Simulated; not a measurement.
## Run report: As$_{2}$O$_{3}$, geometry relaxation (part 1 of 3)

System: As$_{2}$O$_{3}$ (Fd-3m, 20 atoms in the cell).
Method: DFT, r2SCAN, plane-wave PAW, default files, scalar-relativistic, no spin polarisation.

The structure derives from an entry of the Crystallography Open Database. It belongs to a series of runs on one base structure; here: functional r2SCAN, ions relaxed at fixed cell.

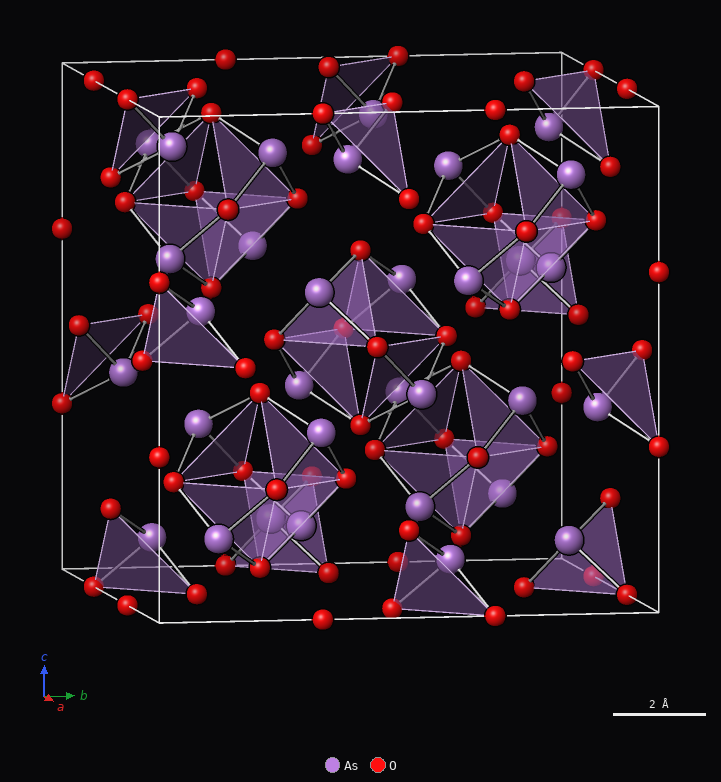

Figure 1. The input geometry (polyhedral view of the cell 4 times as large as that of the calculation, set on its symmetry axes, seen slightly off an axis; polyhedra are completed across the faces of the cell).

Input
```yaml
crystal:
  lattice:
    - [0.0, 5.536715, 5.536715]
    - [5.536715, 0.0, 5.536715]
    - [5.536715, 5.536715, 0.0]
  atoms:
    - { symbol: As, position: [0.39721, 0.39721, 0.39721] }
    - { symbol: As, position: [0.44163, 0.85279, 0.85279] }
    - { symbol: As, position: [0.39721, 0.39721, 0.80837] }
    - { symbol: As, position: [0.85279, 0.44163, 0.85279] }
    - { symbol: As, position: [0.80837, 0.39721, 0.39721] }
    - { symbol: As, position: [0.85279, 0.85279, 0.85279] }
    - { symbol: As, position: [0.39721, 0.80837, 0.39721] }
    - { symbol: As, position: [0.85279, 0.85279, 0.44163] }
    - { symbol: O, position: [0.9226, 0.5774, 0.5774] }
    - { symbol: O, position: [0.3274, 0.6726, 0.3274] }
    - { symbol: O, position: [0.5774, 0.9226, 0.9226] }
    - { symbol: O, position: [0.6726, 0.3274, 0.6726] }
    - { symbol: O, position: [0.5774, 0.9226, 0.5774] }
    - { symbol: O, position: [0.3274, 0.3274, 0.6726] }
    - { symbol: O, position: [0.9226, 0.5774, 0.9226] }
    - { symbol: O, position: [0.6726, 0.6726, 0.3274] }
    - { symbol: O, position: [0.3274, 0.6726, 0.6726] }
    - { symbol: O, position: [0.5774, 0.5774, 0.9226] }
    - { symbol: O, position: [0.6726, 0.3274, 0.3274] }
    - { symbol: O, position: [0.9226, 0.9226, 0.5774] }
kpoints:
  mp_grid: { grid: [4, 4, 4] }
scf:
  occupations: { method: fermi_dirac, width: 0.01 }
hamiltonian:
  xc: r2scan
  pseudopotentials: { kind: paw }
output:
  forces: true
  stress: true
  populations: true
  efg:
    quadrupole_moments_barn: { As: 0.311, O: -0.02558 }
    contact_densities: true
relax:
  f_tol: 0.02
  max_steps: 60
```

Machine: 4 threads of Arm Neoverse N1, 54 GiB of memory available, shared host.

Run as:
```bash
dft run input.yaml --threads 4 --pin off --max-ram 8192MiB --backend cpu --events-out ev --progress --plain --runs-dir out
```

Output
```
Warning: output.stress: scf.convergence.dr2_threshold = 1e-7 eV (the SCF's general default) is looser than the 2e-9 eV advised for a printed stress (1e-10 eV for each atom of the cell: 20). What an SCF threshold leaves in a stress goes as its square root, and in the free energy as the threshold itself, and one threshold admits the most on a small cell: of the crystals measured, under no hybrid functional and no lock of the moments, on runs that ended without the residual-converged pass, on stresses that held no estimate of that error, the worst erred by over 100 MPa in a component at 1e-7 eV an atom and by under 5 at 1e-10. Every solve of this run answers to scf.convergence.dr2_threshold, and the tensor of one is reported: a single SCF on the reported geometry and on this run's grids (its basis.xc_grid and basis.ecutrho_ratio typed), with scf.convergence.dr2_threshold at 2e-9 eV or tighter, prints it and tightens no other solve. Else set scf.convergence.dr2_threshold to 2e-9 eV or tighter. The threshold is an SCF's pass mark: one that does not reach it within its budget of iterations ends unconverged, or closes short of it on a stop that the run arms, and scf.convergence.dr2_threshold's page says what that costs each kind of run
Engine: dft, aarch64-unknown-linux-gnu
Pseudopotentials: kind: paw
Pseudopotential: As, paw, valence charge 15, recommended cutoff 500 eV (meta_gga), As.paw
Pseudopotential: O, paw, valence charge 6, recommended cutoff 500 eV (meta_gga), O.paw
Functional definition: r2SCAN
  parameter k0 = 0.174
  parameter k1 = 0.065
  parameter a1 = 4.9479
  exchange = r2scan_x(k0 = k0, k1 = k1, a1 = a1)
  correlation = r2scan_c
Crystal: 20 atoms, lattice volume = 339.458 Å³
Basis set: ecut = 500 eV, 8609 PW (Γ), exchange–correlation on 240×240×240 points (64 copies of the dense FFT grid, shifted against one another)
Bands: 116, of which v1, the nominal top of the filled ones, is band 96 counted from 1 (95 counted from 0)
Symmetry: 48 space group operations
Space group: Fd-3m (ITA 227), of the structure as read, at distance tolerance 7.0e-5 Å
k-points: 8 of 64
Non-local potential: As, projectors of the file, l = 0: 2, l = 1: 2, l = 2: 3, l = 3: 1
Non-local potential: O, projectors of the file, l = 0: 2, l = 1: 2, l = 2: 1
PAW form: soft (Blöchl's): semilocal exchange-correlation on the pseudo side does not see the compensation charge
PAW frozen core: As, regenerated for the run's functional (the file was generated under x = pbe(κ = 0.804, μ = 0.2195149727645171), c = pbe(β = 0.06672455060314922))
PAW frozen core: O, regenerated for the run's functional (the file was generated under x = pbe(κ = 0.804, μ = 0.2195149727645171), c = pbe(β = 0.06672455060314922))
PAW one-centre angular grid: As, 590 points (default); XC on 160 Gauss nodes
PAW one-centre angular grid: O, 302 points (default); XC on 160 Gauss nodes
Initial density: superposition of atomic densities (neutral atoms: chi_scale 0, normalization atom), corrected by the library's trained network
Initial wavefunctions: pseudopotential atomic-orbital guess
Functional: x = r2scan, c = r2scan; τ floored in thin density (d = 2e-4 eV/Å³)
SCF iter   1: F=—  HF=-45733.302616 eV  |F-HF|=—  |Δ(HF+E_count)|=         —  Δρ=7.93e-3  dr2=1.78e-1  dr2_τ=9.96e-1  ethr=1.77e-3  ⟨swp⟩=6.0  Hψ=3480  notcnv=0  defer=6
preconditioner: auto → Resta (q_TF=auto, 2.481 Å⁻¹)  ε∞=3.3  [insulator: Δε(μ)=4.606 eV  Ē_g=14.184 eV  σ=0.010 eV  W_gap=1.00  n_scr=88 (ndim 8)  ℏωp=21.3 eV  f_vac=0.232  D(μ)=0.00/eV (n_scr^D=0)  ε∞_Penn≈3.3]
SCF iter   2: F=—  HF=-45733.601557 eV  |F-HF|=—  |Δ(HF+E_count)|=   2.99e-1  Δρ=4.59e-3  dr2=4.60e-2  dr2_τ=2.57e-3  ethr=9.26e-5  ⟨swp⟩=4.0  Hψ=1927  notcnv=0  defer=114
SCF iter   3: F=—  HF=-45733.605124 eV  |F-HF|=—  |Δ(HF+E_count)|=   3.57e-3  Δρ=9.57e-4  dr2=2.11e-3  dr2_τ=1.55e-4  ethr=2.40e-5  ⟨swp⟩=2.9  Hψ=1237  notcnv=0  defer=114
SCF iter   4: F=—  HF=-45733.606174 eV  |F-HF|=—  |Δ(HF+E_count)|=   1.05e-3  Δρ=2.49e-4  dr2=2.77e-4  dr2_τ=1.63e-5  ethr=1.10e-6  ⟨swp⟩=2.0  Hψ=1628  notcnv=0  defer=114
SCF iter   5: F=—  HF=-45733.606394 eV  |F-HF|=—  |Δ(HF+E_count)|=   2.20e-4  Δρ=1.35e-4  dr2=7.84e-5  dr2_τ=6.15e-6  ethr=1.44e-7  ⟨swp⟩=2.0  Hψ=1598  notcnv=0  defer=114
SCF iter   6: F=-45733.606507 eV  HF=-45733.606493 eV  |F-HF|=1.41e-5  |Δ(HF+E_count)|=   9.91e-5  Δρ=4.76e-5  dr2=9.98e-6  dr2_τ=6.84e-7  ethr=5.21e-9  ⟨swp⟩=2.5  Hψ=2952  notcnv=0
SCF 1 converged in 6 iterations: F = -45733.606507 eV  dr2 = 9.98e-6
  greatest PAW one-centre occupation: 0.999 electrons in one spin orbital (limit 2), on the As atom at site 4 (counted from 0), in its partial waves of l = 2
relax step   1: F+E_penalty+E_count = -45733.60650747 eV  Δ(F+E_penalty+E_count) = +0.000e0 eV  max|allowed force component| = 3.715e-1 eV/Å  Δτ_max = 0.0000 Å  (6 SCF iters, dr2 threshold 1.00e-5 eV, accepted)
Initial density: handed on by an earlier stage of this run
Initial wavefunctions: those handed on with the density
iter 1 solved again at ethr=4.34e-6 eV; its pass at ethr=3.10e-3 eV (dr2=8.34e-3 eV) is discarded
SCF iter   1: F=—  HF=-45733.648742 eV  |F-HF|=—  |Δ(HF+E_count)|=         —  Δρ=2.28e-3  dr2=8.70e-3  dr2_τ=8.28e-2  ethr=4.34e-6  ⟨swp⟩=2.0  Hψ=2522  notcnv=0  defer=114
preconditioner: auto → Resta (q_TF=auto, 2.481 Å⁻¹)  ε∞=3.3  [insulator: Δε(μ)=4.596 eV  Ē_g=14.077 eV  σ=0.010 eV  W_gap=1.00  n_scr=88 (ndim 8)  ℏωp=21.3 eV  f_vac=0.234  D(μ)=0.00/eV (n_scr^D=0)  ε∞_Penn≈3.3]
SCF iter   2: F=—  HF=-45733.651790 eV  |F-HF|=—  |Δ(HF+E_count)|=   3.05e-3  Δρ=7.47e-4  dr2=7.04e-4  dr2_τ=2.08e-4  ethr=4.34e-6  ⟨swp⟩=2.0  Hψ=1308  notcnv=0  defer=114
SCF iter   3: F=—  HF=-45733.651939 eV  |F-HF|=—  |Δ(HF+E_count)|=   1.49e-4  Δρ=3.57e-4  dr2=1.75e-4  dr2_τ=1.93e-5  ethr=3.66e-7  ⟨swp⟩=3.0  Hψ=1380  notcnv=0  defer=114
SCF iter   4: F=-45733.651977 eV  HF=-45733.651979 eV  |F-HF|=1.94e-6  |Δ(HF+E_count)|=   3.98e-5  Δρ=3.64e-5  dr2=7.21e-6  dr2_τ=1.92e-7  ethr=4.49e-9  ⟨swp⟩=3.0  Hψ=3262  notcnv=0
SCF 2 converged in 4 iterations: F = -45733.651977 eV  dr2 = 7.21e-6
  greatest PAW one-centre occupation: 0.999 electrons in one spin orbital (limit 2), on the As atom at site 6 (counted from 0), in its partial waves of l = 2
relax step   2: F+E_penalty+E_count = -45733.65197681 eV  Δ(F+E_penalty+E_count) = -4.547e-2 eV  max|allowed force component| = 1.489e-1 eV/Å  Δτ_max = 0.0126 Å  (4 SCF iters, dr2 threshold 8.63e-6 eV, accepted)
SCF iter   1: F=—  HF=-45733.659806 eV  |F-HF|=—  |Δ(HF+E_count)|=         —  Δρ=1.96e-3  dr2=6.39e-3  dr2_τ=3.86e-2  ethr=3.58e-5  ⟨swp⟩=3.1  Hψ=1679  notcnv=0  defer=114
preconditioner: auto → Resta (q_TF=auto, 2.481 Å⁻¹)  ε∞=3.3  [insulator: Δε(μ)=4.568 eV  Ē_g=13.974 eV  σ=0.010 eV  W_gap=1.00  n_scr=88 (ndim 8)  ℏωp=21.3 eV  f_vac=0.231  D(μ)=0.00/eV (n_scr^D=0)  ε∞_Penn≈3.3]
SCF iter   2: F=—  HF=-45733.665666 eV  |F-HF|=—  |Δ(HF+E_count)|=   5.86e-3  Δρ=9.04e-4  dr2=1.65e-3  dr2_τ=8.72e-5  ethr=3.33e-6  ⟨swp⟩=2.0  Hψ=1566  notcnv=0  defer=114
SCF iter   3: F=—  HF=-45733.665674 eV  |F-HF|=—  |Δ(HF+E_count)|=   8.01e-6  Δρ=2.39e-4  dr2=1.90e-4  dr2_τ=1.28e-5  ethr=8.59e-7  ⟨swp⟩=2.0  Hψ=1154  notcnv=0  defer=114
SCF iter   4: F=—  HF=-45733.665990 eV  |F-HF|=—  |Δ(HF+E_count)|=   3.16e-4  Δρ=5.36e-5  dr2=1.11e-5  dr2_τ=3.82e-7  ethr=9.88e-8  ⟨swp⟩=2.0  Hψ=1251  notcnv=0  defer=114
SCF iter   5: F=-45733.665997 eV  HF=-45733.665997 eV  |F-HF|=2.26e-7  |Δ(HF+E_count)|=   7.03e-6  Δρ=1.68e-5  dr2=1.34e-6  dr2_τ=7.75e-8  ethr=7.22e-10  ⟨swp⟩=4.0  Hψ=2848  notcnv=0
SCF 3 converged in 5 iterations: F = -45733.665997 eV  dr2 = 1.34e-6
  greatest PAW one-centre occupation: 0.999 electrons in one spin orbital (limit 2), on the As atom at site 7 (counted from 0), in its partial waves of l = 2
relax step   3: F+E_penalty+E_count = -45733.66599704 eV  Δ(F+E_penalty+E_count) = -1.402e-2 eV  max|allowed force component| = 5.771e-2 eV/Å  Δτ_max = 0.0099 Å  (5 SCF iters, dr2 threshold 1.39e-6 eV, accepted)
SCF iter   1: F=—  HF=-45733.666765 eV  |F-HF|=—  |Δ(HF+E_count)|=         —  Δρ=4.86e-4  dr2=5.73e-4  dr2_τ=1.06e-3  ethr=2.00e-6  ⟨swp⟩=3.1  Hψ=1679  notcnv=0  defer=113
preconditioner: auto → Resta (q_TF=auto, 2.481 Å⁻¹)  ε∞=3.3  [insulator: Δε(μ)=4.587 eV  Ē_g=13.994 eV  σ=0.010 eV  W_gap=1.00  n_scr=88 (ndim 8)  ℏωp=21.3 eV  f_vac=0.231  D(μ)=0.00/eV (n_scr^D=0)  ε∞_Penn≈3.3]
SCF iter   2: F=—  HF=-45733.666752 eV  |F-HF|=—  |Δ(HF+E_count)|=   1.32e-5  Δρ=2.60e-4  dr2=1.27e-4  dr2_τ=1.13e-5  ethr=2.99e-7  ⟨swp⟩=2.0  Hψ=1459  notcnv=0  defer=113
SCF iter   3: F=—  HF=-45733.667053 eV  |F-HF|=—  |Δ(HF+E_count)|=   3.01e-4  Δρ=1.08e-4  dr2=2.87e-5  dr2_τ=1.77e-6  ethr=6.64e-8  ⟨swp⟩=2.0  Hψ=1177  notcnv=0  defer=113
SCF iter   4: F=-45733.667054 eV  HF=-45733.667053 eV  |F-HF|=1.75e-7  |Δ(HF+E_count)|=   5.57e-7  Δρ=1.47e-5  dr2=4.93e-7  dr2_τ=2.76e-8  ethr=2.61e-10  ⟨swp⟩=3.0  Hψ=3307  notcnv=0
SCF 4 converged in 4 iterations: F = -45733.667054 eV  dr2 = 4.93e-7
relax step   4: F+E_penalty+E_count = -45733.66705351 eV  Δ(F+E_penalty+E_count) = -1.056e-3 eV  max|allowed force component| = 1.243e-2 eV/Å  Δτ_max = 0.0028 Å  (4 SCF iters, dr2 threshold 5.00e-7 eV, accepted)
iter 1 solved again at ethr=2.58e-10 eV; its pass at ethr=3.10e-3 eV (dr2=4.95e-7 eV) is discarded
SCF iter   1: F=—  HF=-45733.667053 eV  |F-HF|=—  |Δ(HF+E_count)|=         —  Δρ=1.47e-5  dr2=4.95e-7  dr2_τ=2.78e-8  ethr=2.58e-10  ⟨swp⟩=1.0  Hψ=2208  notcnv=0  defer=113
preconditioner: auto → Resta (q_TF=auto, 2.481 Å⁻¹)  ε∞=3.3  [insulator: Δε(μ)=4.587 eV  Ē_g=13.997 eV  σ=0.010 eV  W_gap=1.00  n_scr=88 (ndim 8)  ℏωp=21.3 eV  f_vac=0.231  D(μ)=0.00/eV (n_scr^D=0)  ε∞_Penn≈3.3]
SCF iter   2: F=—  HF=-45733.667053 eV  |F-HF|=—  |Δ(HF+E_count)|=   1.23e-7  Δρ=8.32e-6  dr2=1.89e-7  dr2_τ=8.46e-9  ethr=2.58e-10  ⟨swp⟩=2.0  Hψ=1038  notcnv=0  defer=113
SCF iter   3: F=-45733.667054 eV  HF=-45733.667054 eV  |F-HF|=6.24e-9  |Δ(HF+E_count)|=   1.26e-7  Δρ=2.79e-6  dr2=2.68e-8  dr2_τ=3.68e-9  ethr=5.21e-11  ⟨swp⟩=4.0  Hψ=2761  notcnv=0
SCF 5 converged in 3 iterations: F = -45733.667054 eV  dr2 = 2.68e-8
relax step   5: F+E_penalty+E_count = -45733.66705357 eV  Δ(F+E_penalty+E_count) = -6.733e-8 eV  max|allowed force component| = 1.249e-2 eV/Å  Δτ_max = 0.0000 Å  (3 SCF iters, accepted)
NSCF: frozen V_eff on 8 k-points
the band table was solved once a step of the walk had ended and its energy, with any forces and stress, was formed, with the checks that follow a solve (4115 applications of the Hamiltonian). They found nothing against the state; the energy, forces and stress were not computed again (output.eigenvalues in the input reference)
iter 1 solved again at ethr=1.43e-11 eV; its pass at ethr=3.10e-3 eV (dr2=2.74e-8 eV) is discarded
SCF iter   1: F=—  HF=-45733.667054 eV  |F-HF|=—  |Δ(HF+E_count)|=         —  Δρ=2.78e-6  dr2=2.68e-8  dr2_τ=3.67e-9  ethr=1.43e-11  ⟨swp⟩=1.0  Hψ=2600  notcnv=0
preconditioner: auto → Resta (q_TF=auto, 2.481 Å⁻¹)  ε∞=3.3  [insulator: Δε(μ)=4.587 eV  Ē_g=13.995 eV  σ=0.010 eV  W_gap=1.00  n_scr=88 (ndim 8)  ℏωp=21.3 eV  f_vac=0.231  D(μ)=0.00/eV (n_scr^D=0)  ε∞_Penn≈3.3]
SCF iter   2: F=-45733.667054 eV  HF=-45733.667054 eV  |F-HF|=4.10e-9  |Δ(HF+E_count)|=   1.24e-9  Δρ=1.05e-6  dr2=6.23e-9  dr2_τ=5.68e-10  ethr=1.39e-11  ⟨swp⟩=3.2  Hψ=2188  notcnv=0
SCF 6 converged in 2 iterations: F = -45733.667054 eV  dr2 = 6.23e-9
```

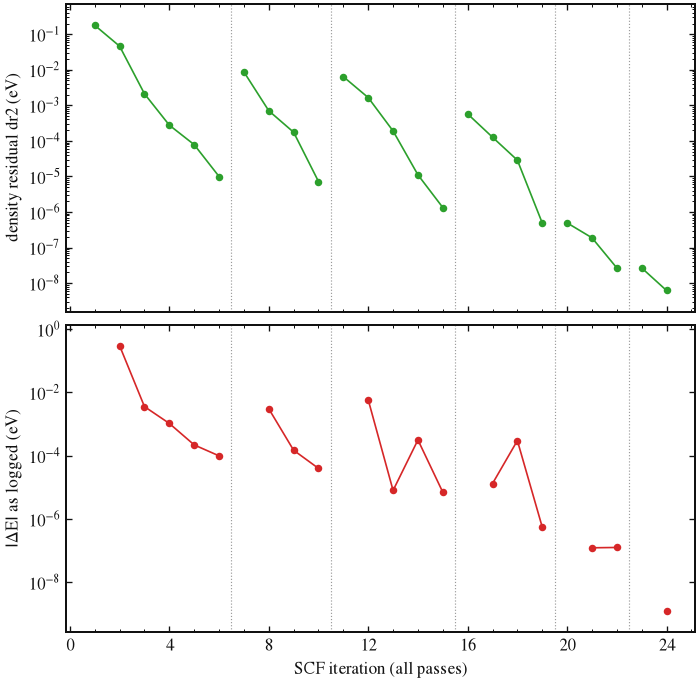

Figure 2. Convergence of the self-consistent field: density residual dr2 and size of the energy change against the SCF iteration. Dotted lines part the SCF passes that the log prints in full.

The run behind this (20 atoms in its input) needed 81 s of wall time on 4 threads of Arm Neoverse N1. The machine was shared with other jobs. The program was a development build.
